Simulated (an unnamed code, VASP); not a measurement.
# Cross-check of Ir (Iridium) between VASP and the unnamed code

Aim: how closely do two programs agree when they are given the same cell, functional and k mesh? The cell is a member of a volume series, scaled by 0.98 from a relaxed one, so a pressure remains.

Main program and level: unnamed code; plane waves, with VASP 6.6.1 beside it; single point at r2SCAN with rVV10.

### Step 1. The structure

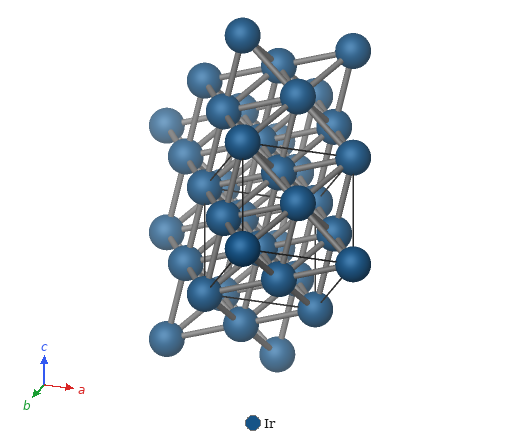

Start, viewed from a free direction; iridium blue. 1×2×2 cells are drawn. This picture shows the conventional cell, with its axes. Some periodic images of atoms are drawn too.

As a file:

```xyz
1
Lattice="0.0000 1.9097 1.9097 1.9097 0.0000 1.9097 1.9097 1.9097 0.0000" Properties=species:S:1:pos:R:3 pbc="T T T"
Ir    0.0000    0.0000    0.0000
```

### Step 2. VASP: single point, r2SCAN with rVV10

A single point gives forces, pressure and levels at one fixed geometry, so differences don't come from the geometry; what else differs is listed under the comparison.

Lines of VASP's logs that name or quote its potential files are left out.

INCAR reads:

```
SYSTEM = Ir
PREC = Accurate
ENCUT = 400
EDIFF = 1E-06
NELM = 100
ISMEAR = 1
SIGMA = 0.2
LREAL = .FALSE.
ALGO = Normal
METAGGA = R2SCAN
LUSE_VDW = .TRUE.
IVDW_NL = 2
BPARAM = 11.95
CPARAM = 0.0093
LASPH = .TRUE.
NBANDS = 10
LORBIT = 11
LWAVE = .FALSE.
LCHARG = .FALSE.
KPAR = 2
ISIF = 2
```

POSCAR reads:

```
Ir
1.0
    0.0000000000      1.9097440876      1.9097440876
    1.9097440876      0.0000000000      1.9097440876
    1.9097440876      1.9097440876      0.0000000000
Ir
1
Direct
    0.0000000000      0.0000000000      0.0000000000
```

KPOINTS reads:

```
Automatic mesh
0
Gamma
12 12 12
0 0 0
```

PAW data sets: Ir (PBE family, release 64).

Run with:

```console
$ mpirun -np 2 vasp_std
```

Numbers of over 12 decimals in the logs are rounded to 6 here.

Log:

```text
[banner, memory and clock lines left out]
running    2 mpi-ranks, on    1 nodes
 distrk:  each k-point on    1 cores,    2 groups
 distr:  one band on    1 cores,    1 groups

 POSCAR found type information on POSCAR Ir
 POSCAR found :  1 types and       1 ions
|                                                                             |
|               ----> ADVICE to this user running VASP <----                  |
|                                                                             |
|     You have switched on vdW-DFT.                                           |
|     This routine was written and supplied by Jiri Klimes. We recommend      |
|     that you carefully read and cite the following publications:            |
|       J. Klimes, D.R. Bowler, A. Michelides                                 |
|          J. Phys.: Cond Matt. 22 022201 (2010)                              |
|       J. Klimes, D.R. Bowler, A. Michelides                                 |
|          Phys. Rev. B. 83, 195131 (2011)                                    |
|     and references therein.                                                 |
|                                                                             |

|                                                                             |
|               ----> ADVICE to this user running VASP <----                  |
|                                                                             |
|     You enforced a specific xc type in the INCAR file but a different       |
|     [... a line on the potential file left out ...]
|     I HOPE YOU KNOW WHAT YOU ARE DOING!                                     |
|                                                                             |

 LDA part: xc-table for (None), standard interpolation
 POSCAR, INCAR and KPOINTS ok, starting setup
 FFT: planning ... GRIDC
 FFT: planning ... GRID_SOFT
 FFT: planning ... GRID
 WAVECAR not read
 entering main loop
       N       E                     dE             d eps       ncg     rms          rms(c)
Total rVV10 correction in eV:      0.1445651    12.2708602
Total rVV10 correction in eV:      0.1445651    12.2708602
DAV:   1    -0.541746599461E+01   -0.54175E+01   -0.37583E+03  1488   0.671E+02
DAV:   2    -0.538256588257E+02   -0.48408E+02   -0.45612E+02  1496   0.182E+02
DAV:   3    -0.545578190391E+02   -0.73216E+00   -0.73074E+00  1692   0.267E+01
DAV:   4    -0.545649768313E+02   -0.71578E-02   -0.71569E-02  1668   0.255E+00
DAV:   5    -0.545651234913E+02   -0.14666E-03   -0.14666E-03  1680   0.333E-01    0.166E+01
Total rVV10 correction in eV:      0.1296496    12.2708602
Total rVV10 correction in eV:      0.1296496    12.2708602
DAV:   6    -0.522813078579E+02    0.22838E+01   -0.15419E+00  1622   0.155E+01    0.610E+00
Total rVV10 correction in eV:      0.1236639    12.2708602
Total rVV10 correction in eV:      0.1236639    12.2708602
DAV:   7    -0.522570812252E+02    0.24227E-01   -0.65101E-02  1632   0.307E+00    0.242E+00
Total rVV10 correction in eV:      0.1194810    12.2708602
Total rVV10 correction in eV:      0.1194810    12.2708602
DAV:   8    -0.522538857994E+02    0.31954E-02   -0.17690E-02  1528   0.152E+00    0.117E+00
Total rVV10 correction in eV:      0.1210108    12.2708602
Total rVV10 correction in eV:      0.1210108    12.2708602
DAV:   9    -0.522513324793E+02    0.25533E-02   -0.56955E-03  1618   0.931E-01    0.132E-01
Total rVV10 correction in eV:      0.1210895    12.2708602
Total rVV10 correction in eV:      0.1210895    12.2708602
DAV:  10    -0.522513402777E+02   -0.77984E-05   -0.34121E-05  1560   0.574E-02    0.632E-02
Total rVV10 correction in eV:      0.1211420    12.2708602
Total rVV10 correction in eV:      0.1211420    12.2708602
DAV:  11    -0.522513380236E+02    0.22541E-05   -0.10548E-05  1628   0.279E-02    0.136E-02
Total rVV10 correction in eV:      0.1211669    12.2708602
Total rVV10 correction in eV:      0.1211669    12.2708602
DAV:  12    -0.522513359862E+02    0.20374E-05   -0.13143E-06   836   0.139E-02    0.199E-03
Total rVV10 correction in eV:      0.1211650    12.2708602
Total rVV10 correction in eV:      0.1211650    12.2708602
DAV:  13    -0.522513360382E+02   -0.51967E-07   -0.13278E-07   756   0.526E-03
Total rVV10 correction in eV:      0.1211667    12.2708602
Total rVV10 correction in eV:      0.1211667    12.2708602
Total rVV10 correction in eV:      0.1211651    12.2708602
Total rVV10 correction in eV:      0.1211651    12.2708602
   1 F= -.52251336E+02 E0= -.52251578E+02  d E =0.727340E-03
```

Hardware: 2 MPI ranks of Intel Xeon 6975P-C (Granite Rapids), shared host.

OUTCAR, selected parts (step 2):

```text
ion  position               nearest neighbor table
   1  0.000  0.000  0.000-

  LATTYP: Found a face centered cubic cell.
 ALAT       =     3.8194881752

 Subroutine GETGRP returns: Found 48 space group operations
 (whereof 48 operations were pure point group operations)

The static configuration has the point symmetry O_h .

 Found     72 irreducible k-points:

   k-points           NKPTS =     72   k-points in BZ     NKDIM =     72   number of bands    NBANDS=     10

   dimension x,y,z NGX =    18 NGY =   18 NGZ =   18
   dimension x,y,z NGXF=    36 NGYF=   36 NGZF=   36

   ENCUT  =  400.0 eV  29.40 Ry    5.42 a.u.   4.40  4.40  4.40*2*pi/ulx,y,z

   NELECT =       9.0000    total number of electrons

 k-points in reciprocal lattice and weights: Automatic mesh
   0.00000000  0.00000000  0.00000000       0.001
   0.08333333  0.00000000  0.00000000       0.005
   0.16666667  0.00000000  0.00000000       0.005
   0.25000000  0.00000000  0.00000000       0.005
   0.33333333  0.00000000  0.00000000       0.005
   0.41666667  0.00000000  0.00000000       0.005
   0.50000000  0.00000000  0.00000000       0.002
   0.08333333  0.08333333  0.00000000       0.003
   0.16666667  0.08333333  0.00000000       0.014
[...]
-0.33333333  0.50000000  0.16666667       0.007
  -0.25000000  0.50000000  0.25000000       0.003

 average (electrostatic) potential at core
       1 -53.5811

 E-fermi :  10.5007

 k-point     1 :       0.0000    0.0000    0.0000
  band No.  band energies     occupation
    ...
      2       6.3452      2.00000
      3       6.3452      2.00000
      4       6.3452      2.00000
      5       9.1336      2.00000
      6       9.1336      2.00000
      7      25.5000      0.00000
      8      31.4539      0.00000
      9      31.4539      0.00000
     10      31.4539      0.00000

 k-point     2 :       0.0833    0.0000    0.0000
  band No.  band energies     occupation
    ...
      2       6.1732      2.00000
      3       6.4837      2.00000
      4       6.4837      2.00000
      5       9.0479      2.00000
      6       9.0479      2.00000
      7      26.0541      0.00000
      8      29.9864      0.00000
      9      31.9847      0.00000
     10      31.9847      0.00000

 k-point     3 :       0.1667    0.0000    0.0000
  band No.  band energies     occupation
    ...
      2       5.8280      2.00000
      3       6.7600      2.00000
      4       6.7600      2.00000
      5       8.9717      2.00000
      6       8.9717      2.00000
      7      27.2417      0.00000
      8      27.7074      0.00000
      9      33.4641      0.00000
     10      33.4641      0.00000

  Total        0.7129362      0.7129362      0.7129362      0.0000000      0.0000000     -0.0000000
  in kB       81.9984650     81.9984650     81.9984650      0.0000000      0.0000000     -0.0000000
  external PRESSURE =      81.9984650 kB  Pullay stress =       0.0000000 kB

  energy-cutoff  :      400.00
  volume of cell :       13.93
      direct lattice vectors                 reciprocal lattice vectors
     0.000000000  1.909744088  1.909744088    -0.261815184  0.261815184  0.261815184
     1.909744088  0.000000000  1.909744088     0.261815184 -0.261815184  0.261815184
     1.909744088  1.909744088  0.000000000     0.261815184  0.261815184 -0.261815184

 POSITION                                       TOTAL-FORCE (eV/Angst)
 -----------------------------------------------------------------------------------
      0.00000      0.00000      0.00000         0.000000      0.000000      0.000000
 -----------------------------------------------------------------------------------
    total drift:                               -0.000000      0.000000      0.000000

  FREE ENERGIE OF THE ION-ELECTRON SYSTEM (eV)
  ---------------------------------------------------
  free  energy   TOTEN  =       -52.2513360382 eV

  energy  without entropy=      -52.2520633780  energy(sigma->0) =      -52.25157848

 total charge
# of ion       s       p       d       tot
------------------------------------------
    1        0.687   0.767   6.989   8.442

[... 3 further parts left out ...]
```

The run ends at a pressure of 8.20 GPa.

### Step 3. The unnamed code: single point, r2SCAN with rVV10

The unnamed code runs on its default PAW (the set named soft_2) files.

The same cell, functional, mesh and smearing now go to the unnamed code, which takes its cutoff from its data sets.

input.yaml reads:

```yaml
crystal:
  lattice:
    - [0.0, 1.9097440876, 1.9097440876]
    - [1.9097440876, 0.0, 1.9097440876]
    - [1.9097440876, 1.9097440876, 0.0]
  atoms:
    - { symbol: Ir, position: [0.0, 0.0, 0.0] }
hamiltonian:
  xc: r2scan
  pseudopotentials: { kind: paw }
  dispersion: rvv10
kpoints:
  mp_grid: { grid: [12, 12, 12] }
scf:
  occupations: { method: methfessel_paxton, width: 0.2 }
  n_extra_bands: 4
output:
  forces: true
  stress: true
  eigenvalues: true
```

Run with:

```console
$ dft run input.yaml --threads 2 --pin off --max-ram 4608MiB --backend cpu --events-out ev --progress --plain --runs-dir out
```

Log:

```text
scf.n_extra_bands = 4 over 9 filled bands (N_el = 17.0): the run solves 13 bands
Engine: dft, aarch64-unknown-linux-gnu
Pseudopotentials: kind: paw
Pseudopotential: Ir, paw, valence charge 17, recommended cutoff 500 eV (meta_gga), Ir.paw
Functional definition: r2SCAN+rVV10
  parameter k0 = 0.174
  parameter k1 = 0.065
  parameter a1 = 4.9479
  exchange = r2scan_x(k0 = k0, k1 = k1, a1 = a1)
  correlation = r2scan_c + rvv10(11.95, 0.0093)
Crystal: 1 atoms, lattice volume = 13.930 Å³
Basis set: ecut = 500 eV, 339 PW (Γ), exchange–correlation on 96×96×96 points (64 copies of the dense FFT grid, shifted against one another)
Bands: 13, of which v1, the nominal top of the filled ones, is band 9 counted from 1 (8 counted from 0)
Symmetry: 48 space group operations
Space group: Fm-3m (ITA 225), of the structure as read, at distance tolerance 2.4e-5 Å
k-points: 72 of 1728
Non-local potential: Ir, projectors of the file, l = 0: 3, l = 1: 2, l = 2: 2, l = 3: 1
PAW form: soft (Blöchl's): semilocal exchange-correlation on the pseudo side does not see the compensation charge
rVV10 density: all electrons in the spheres
PAW frozen core: Ir, regenerated for the run's functional (the file was generated under x = pbe(κ = 0.804, μ = 0.219515), c = pbe(β = 0.066725))
PAW one-centre angular grid: Ir, 590 points (default); XC on 160 Gauss nodes
Initial density: superposition of atomic densities (neutral atoms: chi_scale 0, normalization atom), corrected by the library's trained network
Initial wavefunctions: pseudopotential atomic-orbital guess
Functional: x = r2scan, c = r2scan + rvv10(b = 11.95, C = 0.0093); τ floored in thin density (d = 2e-4 eV/Å³)
SCF iter   1: F=—  HF=-11945.848731 eV  |F-HF|=—  |Δ(HF+E_count)|=         —  Δρ=9.83e-3  dr2=4.71e-3  dr2_τ=3.71e-2  ethr=1.77e-3  ⟨swp⟩=5.0  Hψ=4885  notcnv=0
preconditioner: auto → none  [metal: Δε(μ)=0.135 eV  Ē_g=15.136 eV  σ=0.200 eV  W_gap=0.48  n_scr=0 (ndim 8)  ℏωp=29.8 eV  f_vac=0.000  D(μ)=0.61/eV (n_scr^D=0)]
SCF iter   2: F=—  HF=-11945.877378 eV  |F-HF|=—  |Δ(HF+E_count)|=   2.86e-2  S|Δr|=    0.00e0  Δρ=4.78e-3  dr2=7.63e-4  dr2_τ=2.78e-4  ethr=2.77e-5  ⟨swp⟩=2.0  Hψ=1844  notcnv=0
SCF iter   3: F=—  HF=-11945.878004 eV  |F-HF|=—  |Δ(HF+E_count)|=   6.26e-4  S|Δr|=    0.00e0  Δρ=9.14e-4  dr2=2.34e-5  dr2_τ=1.79e-5  ethr=4.49e-6  ⟨swp⟩=2.3  Hψ=1169  notcnv=0
SCF iter   4: F=—  HF=-11945.878038 eV  |F-HF|=—  |Δ(HF+E_count)|=   3.39e-5  S|Δr|=    0.00e0  Δρ=1.04e-4  dr2=4.17e-7  dr2_τ=8.94e-8  ethr=1.37e-7  ⟨swp⟩=2.3  Hψ=1379  notcnv=0
SCF iter   5: F=-11945.878039 eV  HF=-11945.878039 eV  |F-HF|=1.55e-8  |Δ(HF+E_count)|=   9.06e-7  S|Δr|=    0.00e0  Δρ=2.36e-5  dr2=5.34e-8  dr2_τ=9.92e-9  ethr=5.88e-10  ⟨swp⟩=6.4  Hψ=4644  notcnv=0
SCF 1 converged in 5 iterations: F = -11945.878039 eV  dr2 = 5.34e-8
  greatest PAW one-centre occupation: 1.000 electrons in one spin orbital (limit 2), on the Ir atom at site 0 (counted from 0), in its partial waves of l = 0
SCF converged after 5 iterations
Stability not checked: this state was not tested for a lower state beside it, because cold or Methfessel-Paxton smearing, or corrected tetrahedra, fill the levels in a way that the test cannot read (fill_not_monotonic; see scf.lower_state_search)
Free energy (F): -11945.878039 eV
Harris-Foulkes:  -11945.878039 eV  (|F-HF|=1.55e-8)
Internal energy: -11945.878794 eV  (E = F + TS)
E sigma→0 (E₀):  -11945.878227 eV
Entropy (-TS):   0.000756 eV (0.756 meV/atom)
Fermi energy:    26.121597 eV
--- Per-component energies (eV) ---
  E_band       = -93.696359
  E_kinetic    = 624.163900
  E_local      = -1047.610899  (includes V_loc(G=0)·N_el)
  E_nonlocal   = 73.816070
  E_hartree    = 404.412492
  E_xc         = -252.962181
  E_vxc        = -333.950856  (∫ρ·V_xc dr)
  E_paw        = -9249.678507  (= ΣΔE_a)
  E_vpaw       = -239.657903  (= ΣTr[D̂ρ^β])
  E_aug_tail   = -0.000023  (compensation charges beyond the density's cutoff)
  E_vtau       = 20.726851  (kinetic-family band-sum trace: ∫τ·v_τ [+ j·A + Jᵃ·Aᵃ] dr)
  E_ewald      = -2497.702753
  E_core_change = -0.316894  (= ΣΔE_core)
  E_smearing   = 0.000756  (= −TS)
  E_closure    = 0.000000  (closes the sum)
  Σ components = -11945.878039   (vs F -11945.878039, Δ=0.00e0)
--- Forces (eV/Å), atoms counted from 1 ---
  atom   1  Ir    -0.00000000     0.00000000    -0.00000000
  max |Σ_I F_I| component: 2.47e-32 eV/Å
--- Stress (GPa, compression-positive) ---
        3.826634       0.000000       0.000000
       -0.000000       3.826634       0.000000
        0.000000       0.000000       3.826634
  P = ⅓ Tr σ = 3.8266 GPa (38.266 kbar)
--- Band table (eV; the first three rows and the last of 72) ---
  k-point 0: bands = [... 5 lower, 21.9631, 21.9631, 21.9631, 24.7540, 24.7540, 40.2602, 46.1356, 46.1356]
  k-point 1: bands = [... 5 lower, 21.7897, 22.1007, 22.1007, 24.6668, 24.6668, 40.8211, 44.8466, 46.6797]
  k-point 2: bands = [... 5 lower, 21.4439, 22.3758, 22.3758, 24.5874, 24.5874, 42.0318, 42.7968, 48.2157]
  k-point 71: bands = [... 5 lower, 20.8938, 20.8938, 24.1092, 27.7038, 34.8493, 35.6254, 35.6254, 40.1643]
```

Elapsed: 1.6 s, on 2 threads of Arm Neoverse V2, shared host; peak memory 0.33 GiB.

The run ends at a pressure of 3.83 GPa.

### Step 4. Comparison

Known differences besides the PAW data sets themselves: VASP keeps PBE cores, the unnamed code makes them for the functional; the data sets hold 17 valence electrons in the unnamed code (default PAW (the set named soft_2) files) and 9 in VASP; the cutoff is 500 eV in the unnamed code and 400 eV in VASP. Total energies have different zeros and are not compared.

The two programs side by side:

```csv
quantity,unnamed code,VASP,difference
pressure (GPa),3.83,8.20,-4.37
```

The unnamed code's pressure holds a Pulay correction of 0.12 GPa; VASP's holds none.

### Step 5. Looking for the cause

The difference is large enough to ask for its cause, so further runs change the set-up of one program at a time, as the table lists.

```csv
run,difference in pressure (GPa)
as above,-4.4
"cores kept as stored, as VASP does",-4.4
The unnamed code's larger PAW set (cutoff 820 eV),-4.1
```

Wall times of the further runs, in the table's order: the unnamed code 1.5 s and the unnamed code 4.8 s, on 2 threads of Arm Neoverse V2, shared host.

### Step 6. Outcome

| Property | Result |
| --- | --- |
| difference in pressure (single point, r2SCAN with rVV10, volume scaled by 0.98) | -4.4 GPa |

What this shows: The difference in pressure is -4.4 GPa (single point, r2SCAN with rVV10), beyond the 1 GPa picked in this series as the mark of a large difference. For single point, r2SCAN with rVV10: no further run halves the difference in pressure; only the unnamed code's side was varied. 2 further runs on this material are not shown. Differences of this kind measure data sets and numerical settings, not the functional's error against experiment.

[Lines on the potential files, build, host, timing and source positions are cut from VASP's logs without a mark.]

[Logs are printed without paths, hosts, clocks, repeated set-up lines and the standing remarks that a program may print on its own settings, such as how far it seeks lower states.]

[Hosts, paths, dates, database ids (printed as entryN), source tags and the programs' standing remarks are cut or masked in the printed files.]
